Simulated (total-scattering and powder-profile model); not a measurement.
# Thermal motion in the pair distribution function of MnN

MnN, hexagonal, space group P6₃mc (No. 186), a = 2.951 Å and c = 5.279 Å (computed by DFT). G(r) was computed for X-rays from the same positions with three strengths of thermal motion, and cut at Q = 27 Å⁻¹.

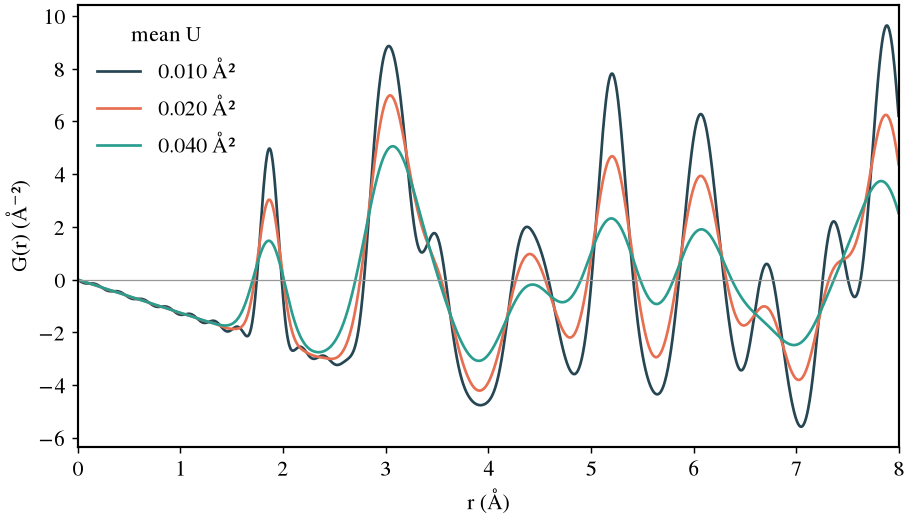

The highest peak shown, at 7.88 Å, sinks from 9.6 to 3.7 Å⁻² as the mean square displacement of the atoms (along one direction) goes from 0.010 to 0.040 Å². A pair's distance spreads by the displacements of both atoms, so its peak has the variance Uᵢ + Uⱼ; the number of pairs, and with it the area, stays. The model lets near neighbours move partly together, which keeps the first peaks sharper than the far ones. The run says nothing on whether this crystal structure is the stable one.
